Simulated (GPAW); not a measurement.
# Dielectric function and optical constants of SnO (Romarchite)

Aim: the dielectric function of SnO (Romarchite), and the optical constants that follow from it.

Calculated with GPAW 26.7.0; DFT, PBE, plane-wave PAW (GPAW data sets), scalar-relativistic, RPA, optical limit.

### 1. The starting structure

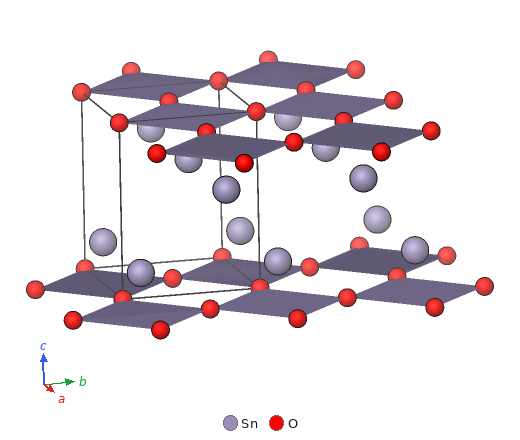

The starting structure, seen slightly off an axis (tin purple, oxygen red). 2×2×1 cells are drawn. Some periodic images of atoms are drawn too.

### 2. Ground state

First the ground state: is it a metal or has it a gap?

This step: DFT, PBE, plane-wave PAW (GPAW data sets), scalar-relativistic, ground state (GPAW 26.7.0).

Input file gs.py:

```python
from ase import Atoms
from ase.dft.bandgap import bandgap
from gpaw import GPAW, PW, FermiDirac

atoms = Atoms(['Sn', 'Sn', 'O', 'O'],
              cell=[[3.798600000000, 0.000000000000, 0.000000000000],
                    [0.000000000000, 3.798600000000, 0.000000000000],
                    [0.000000000000, 0.000000000000, 4.840800000000]],
              scaled_positions=[[0.000000000000, 0.500000000000, 0.763100000000],
                                [0.500000000000, 0.000000000000, 0.236900000000],
                                [0.500000000000, 0.500000000000, 0.000000000000],
                                [0.000000000000, 0.000000000000, 0.000000000000]],
              pbc=[True, True, True])
atoms.calc = GPAW(mode=PW(500), xc='PBE', kpts={'size': (6, 6, 5), 'gamma': True},
                  occupations=FermiDirac(0.05), maxiter=150, txt='gs.txt')
print('energy (eV)', atoms.get_potential_energy())
print('Fermi level (eV)', atoms.calc.get_fermi_level())
print('valence electrons', atoms.calc.get_number_of_electrons())
print('gap (eV)', bandgap(atoms.calc, output=None)[0])
print('direct gap (eV)', bandgap(atoms.calc, direct=True, output=None)[0])
atoms.calc.write('gs.gpw')
```

The run is started by

```
> OMP_NUM_THREADS=1 python gs.py
```

Numbers of over 12 decimals in the logs are rounded to 6 here.

The program printed:

```text
__  _  _
 | _ |_)|_||  |
 |__||  | ||/\| - 26.7.0

Versions:
  Python: 3.12.14
  ASE:    3.29.0
  Numpy:  2.5.5
  Scipy:  1.18.1
  Libxc:  7.0.0

Input parameters:
  mode=PW(ecut=500.0),
  kpts=MonkhorstPack(size=(6, 6, 5), gamma=True),
  maxiter=150,
  occupations=Occupations(name='fermi-dirac', width=0.05, fixmagmom=False),
  xc=XC(name='PBE')

Diagonalizing LCAO Hamiltonian
Converting LCAO to pw mode
   .--------.
  /|        |
 *Sn        |
 | |        |
 | |        |
 | |        |
 | .--------.
 |/  Sn    /
 O--------*

Atoms  # Å, Bohr magnetons
|   | symbol |        x |        y |        z |    initial magnetic moments |
| 0 |     Sn | 0.000000 | 1.899300 | 3.694014 | ( 0.0000,  0.0000,  0.0000) |
| 1 |     Sn | 1.899300 | 0.000000 | 1.146786 | ( 0.0000,  0.0000,  0.0000) |
| 2 |      O | 1.899300 | 1.899300 | 0.000000 | ( 0.0000,  0.0000,  0.0000) |
| 3 |      O | 0.000000 | 0.000000 | 0.000000 | ( 0.0000,  0.0000,  0.0000) |

Unit cell  # Å
| periodic |        x |        y |        z |  lengths |    angles |
|      yes | 3.798600 | 0.000000 | 0.000000 | 3.798600 | 90.000000 |
|      yes | 0.000000 | 3.798600 | 0.000000 | 3.798600 | 90.000000 |
|      yes | 0.000000 | 0.000000 | 4.840800 | 4.840800 | 90.000000 |

Number of symmetries: 8
Symmetry operations  # r_c * U_cc + t_c -> r_c
|   | kind |            matrix            |
| 0 |  E   |  1, 0, 0,  0, 1, 0,  0, 0, 1 |
| 1 |  σ   |  1, 0, 0,  0,-1, 0,  0, 0, 1 |
| 2 |  C2  |  0, 1, 0,  1, 0, 0,  0, 0,-1 |
| 3 |  S4  |  0, 1, 0, -1, 0, 0,  0, 0,-1 |
| 4 |  S4  |  0,-1, 0,  1, 0, 0,  0, 0,-1 |
| 5 |  C2  |  0,-1, 0, -1, 0, 0,  0, 0,-1 |
| 6 |  σ   | -1, 0, 0,  0, 1, 0,  0, 0, 1 |
| 7 |  C2  | -1, 0, 0,  0,-1, 0,  0, 0, 1 |

BZ-sampling:
  Number of BZ points: 180
  Number of IBZ points: 30

  Monkhorst-Pack size: [6, 6, 5]
  Monkhorst-Pack shift: [0.083333, 0.083333, 0.0]

K-points  # in reciprocal-cell coordinates
|     |                                coordinates |     weight |
|   0 | (  0.00000000,   0.00000000,   0.00000000) | 0.00555556 |
|   1 | (  0.00000000,   0.00000000,   0.20000000) | 0.01111111 |
|   2 | (  0.00000000,   0.00000000,   0.40000000) | 0.01111111 |
|   3 | (  0.16666667,   0.00000000,   0.00000000) | 0.02222222 |
|   4 | (  0.16666667,   0.00000000,   0.20000000) | 0.04444444 |
|   5 | (  0.16666667,   0.00000000,   0.40000000) | 0.04444444 |
|   6 | (  0.16666667,   0.16666667,   0.00000000) | 0.02222222 |
|   7 | (  0.16666667,   0.16666667,   0.20000000) | 0.04444444 |
|   8 | (  0.16666667,   0.16666667,   0.40000000) | 0.04444444 |
|   9 | (  0.33333333,   0.00000000,   0.00000000) | 0.02222222 |
| ... |                                            |            |
|  29 | (  0.50000000,   0.50000000,   0.40000000) | 0.01111111 |

Plane wave coefficients: 1792
Cutoff: 500.0 eV

Spin-components: 1 (collinear spins)
Bands:           26
Projectors:      22
Spin-degeneracy: 2
Datatype:        complex128

Parallelization:
  kpt:    1
  domain: 1
  band:   1

Density:
  Valence electrons: 40.0
  Components: 1
  Grid points: [20 20 25]
  Charge: 0.0  # |e|

Potential:
  Grid points: [20 20 25]

species:
  Sn:
    name:    Tin
    id:
    Z:       50.0
    valence: 14
    core:    36
    charge:  0.0  # [|e|]
    compensation charges:
      type: gauss
      rc: 0.38  # [Å]
      lmax: 2
    cutoffs:
      filter: 2.23  # [Å]
      core: 2.35  # [Å]
    projectors
    | kind |    occ | energy [eV] | rcut [Å] |
    |   5s |  2.000 |     -10.538 |    1.201 |
    |   5p |  2.000 |      -3.696 |    1.270 |
    |   4d | 10.000 |     -25.845 |    1.185 |
    |    s |        |      16.674 |    1.201 |
    |    p |        |      23.515 |    1.270 |
    |    d |        |       1.367 |    1.185 |

    Using partial waves for Sn as LCAO basis

  O:
    name:    Oxygen
    id:
    Z:       8.0
    valence: 6
    core:    2
    charge:  0.0  # [|e|]
    compensation charges:
      type: gauss
      rc: 0.21  # [Å]
      lmax: 2
    cutoffs:
      filter: 1.17  # [Å]
      core: 0.83  # [Å]
    projectors
    | kind |    occ | energy [eV] | rcut [Å] |
    |   2s |  2.000 |     -23.961 |    0.688 |
    |   2p |  4.000 |      -9.029 |    0.598 |
    |    s |        |       3.251 |    0.688 |
    |    p |        |      18.182 |    0.598 |
    |    d |        |       0.000 |    0.619 |

    Using partial waves for O as LCAO basis

Reference energy: -340103.091216  # eV

eigensolver:
  PPCG
  Converge bands: occupied
  niter=2

density mixing:
  MSR1-Mixer
  Pratt-step length: 0.05
  Maximum mixing coefficient: 0.75
  Old densities: 10
  SVD Regularization: 0.005
  Good broyden scale: 1.0
  Trust region scale: 1.0
  Backstep threshold: 4.0
  History deletion threshold: 6.0
  Fourier metric: weight=20.0, sigma=0.015

occupation numbers:
  Fermi-Dirac:
    width: 0.0500  # eV

poisson solver:
  ecut: 4000.0  # eV

xc functional:
  name: PBE with 2 nearest neighbor stencil

convergence criteria:
- Maximum [total energy] change in last 3 cyles: 0.0005 eV / valence electron
- Maximum integral of absolute [dens]ity change: 0.0001 electrons / valence electron
- Maximum integral of absolute [eigenst]ate change: 4e-08 eV^2 / valence electron
maximum number of iterations: 150

SCF iterations
|iter     |      energy | eigst |  dens |
|iter:   1||  -25.792377 | +0.09 |       |
|iter:   2||  -24.833521 | -1.32 | -1.02 |
|iter:   3||  -22.755588 | -0.67 | -1.07 |
|iter:   4||  -22.734397 | -2.63 | -1.55 |
|iter:   5||  -22.733626 | -2.85 | -1.79 |
|iter:   6||  -22.734259c| -4.15 | -2.61 |
|iter:   7||  -22.734359c| -5.48 | -3.20 |
|iter:   8||  -22.734367c| -6.42 | -3.74 |
|iter:   9||  -22.734368c| -8.07c| -4.75c|

Converged in 9 steps
SCF loop duration: 16.607 s (1.845 s/step)
Energy contributions relative to reference atoms: (reference = -340103.091216)

Energy contributions:
  Kinetic:          33.860148
  Coulomb:         -31.033637
  Zero:             -0.148109
  External:          0.000000
  Xc:              -25.411827
  Entropy:          -0.001884
  Spinorbit:         0.000000
  ----------------------------
  Free energy:     -22.735310
  Extrapolated:    -22.734368

dipole moment: (-23.469051, -23.469051, -27.274239)  # |e|*Ang

Fermi level: 6.948
Eigenvalues  # (at kpt = [0.000, 0.000, 0.000])
| band index |      eig [eV] | occ [0-2] |
|          0 |       -15.186 |     2.000 |
|        ... |               |           |
|         12 |        -0.836 |     2.000 |
|         13 |         0.198 |     2.000 |
|         14 |         0.495 |     2.000 |
|         15 |         0.495 |     2.000 |
|         16 |         3.315 |     2.000 |
|         17 |         3.635 |     2.000 |
|         18 |         3.635 |     2.000 |
|         19 |         6.919 |     1.280 |
|         20 |         8.972 |     0.000 |
|         21 |        11.212 |     0.000 |
|         22 |        11.595 |     0.000 |
|         23 |        11.595 |     0.000 |
|         24 |        12.607 |     0.000 |
|         25 |        12.607 |     0.000 |

Gap: 0.055 eV
Transition (v -> c):
  (s=0, k=0, n=19, [0.00, 0.00, 0.00]) -> (s=0, k=27, n=20, [0.50, 0.50, 0.00])
Direct/indirect transitions are different
Direct gap: 1.970 eV
Transition at: (s=0, k=27, n=19, [0.50, 0.50, 0.00])

--- standard output ---
energy (eV) -22.734368
Fermi level (eV) 6.948059
valence electrons 40.0
gap (eV) 0.054813
direct gap (eV) 1.969511
```

It took 18 s on 1 thread of Arm Neoverse V1, shared host; peak memory 0.17 GiB.

This step gave:

| Quantity | Value |
| --- | --- |
| energy | -22.73 eV |
| Fermi energy | 6.948 eV |
| electrons | 40 |

The gap, 0.05 eV, is so small that the occupations stay smeared, and the carriers that the smearing makes get a Drude term.

### 3. Bands for the response

At the fixed density, many empty bands are solved on the mesh of the response, since the spectrum sums over them.

This step: DFT, PBE, plane-wave PAW (GPAW data sets), scalar-relativistic, bands at fixed density (GPAW 26.7.0).

Input file nscf.py:

```python
from ase.dft.bandgap import bandgap
from gpaw import GPAW, FermiDirac

calc = GPAW('gs.gpw').fixed_density(kpts={'size': (8, 8, 7), 'gamma': True}, nbands=60, convergence={'bands': 54},
                                    occupations=FermiDirac(0.05), txt='nscf.txt')
print('gap (eV)', bandgap(calc, output=None)[0])
print('direct gap (eV)', bandgap(calc, direct=True, output=None)[0])
print('top band over the Fermi level (eV)', min(calc.get_eigenvalues(kpt=k)[53] for k in range(len(calc.get_ibz_k_points()))) - calc.get_fermi_level())
calc.write('full.gpw', mode='all')
```

The run is started by

```
> OMP_NUM_THREADS=1 python nscf.py
```

The program printed:

```text
Diagonalizing LCAO Hamiltonian
Converting LCAO to pw mode
convergence criteria:
- Maximum integral of absolute [eigenst]ate change: 4e-08 eV^2 / valence electron
maximum number of iterations: 150

SCF iterations
|iter     |      energy | eigst |  dens |
|iter:   1||             | +3.39 |       |
|iter:   2||             | +2.12 |       |
|iter:   3||             | +1.02 |       |
|iter:   4||             | -0.18 |       |
|iter:   5||             | -1.00 |       |
|iter:   6||             | -1.93 |       |
|iter:   7||             | -2.68 |       |
|iter:   8||             | -3.59 |       |
|iter:   9||             | -4.31 |       |
|iter:  10||             | -5.17 |       |
|iter:  11||             | -5.86 |       |
|iter:  12||             | -6.63 |       |
|iter:  13||             | -7.16 |       |
|iter:  14||             | -7.66c|       |
SCF steps: 14
  __  _  _
 | _ |_)|_||  |
 |__||  | ||/\| - 26.7.0

Versions:
  Python: 3.12.14
  ASE:    3.29.0
  Numpy:  2.5.5
  Scipy:  1.18.1
  Libxc:  7.0.0

Input parameters:
  mode=PW(ecut=500.0),
  convergence={'bands': 54},
  gpts=array([20, 20, 25]),
  kpts=MonkhorstPack(size=(8, 8, 7), gamma=True),
  maxiter=150,
  nbands=60,
  occupations=Occupations(name='fermi-dirac', width=0.05, fixmagmom=False),
  parallel={},
  xc=XC(name='PBE')

--- standard output ---
gap (eV) 0.054813
direct gap (eV) 1.969511
top band over the Fermi level (eV) 26.034079
```

Elapsed: 1.9 min, on 1 thread; peak memory 0.28 GiB.

(Continued in part 2 of 2.)

[Machine, clock and banner lines and Python warnings are left out of the logs.]

[Logs are printed without paths, hosts, clocks, repeated set-up lines and the standing remarks that a program may print on its own settings, such as how far it seeks lower states.]

[Hosts, paths, dates, database ids (printed as entryN), source tags and the programs' standing remarks are cut or masked in the printed files.]
